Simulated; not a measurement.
# Electron bands of CdTe

CdTe in the hexagonal space group P6₃mc, with a = 4.524 Å and c = 7.427 Å. The bands below were computed with LDA (a plane-wave cutoff of 420 eV and 9 × 9 × 6 k-points). Dots are the computed points. Zero is the top of the valence band.

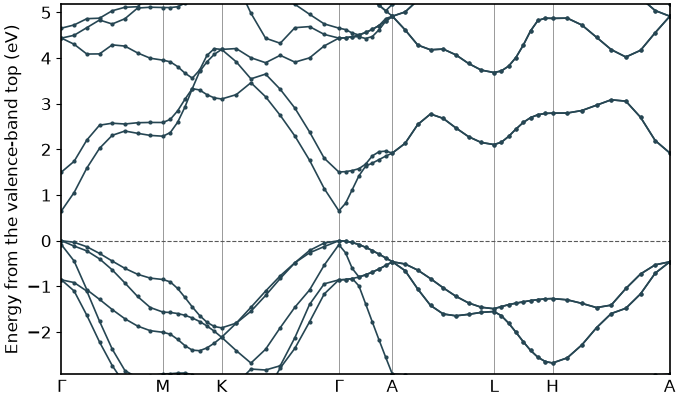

Both band edges lie at Γ on this path. The smallest gap on the path, 0.65 eV, is a vertical one to within 0.01 eV. Spin–orbit coupling is left out; with Te in the crystal it would split and shift some of these bands, gaps included.

What the underlying runs cost (LDA, CdTe, 4 atoms, k-mesh 9×9×6, cutoff 420 eV), all on 2 threads of Arm Neoverse N1, shared host:

| run | dense mesh | wall time |
| --- | --- | --- |
| cell relaxation | – | 78 s |
| SCF, dense-mesh levels and bands, from a saved state | 18×18×8 | 2.1 min |
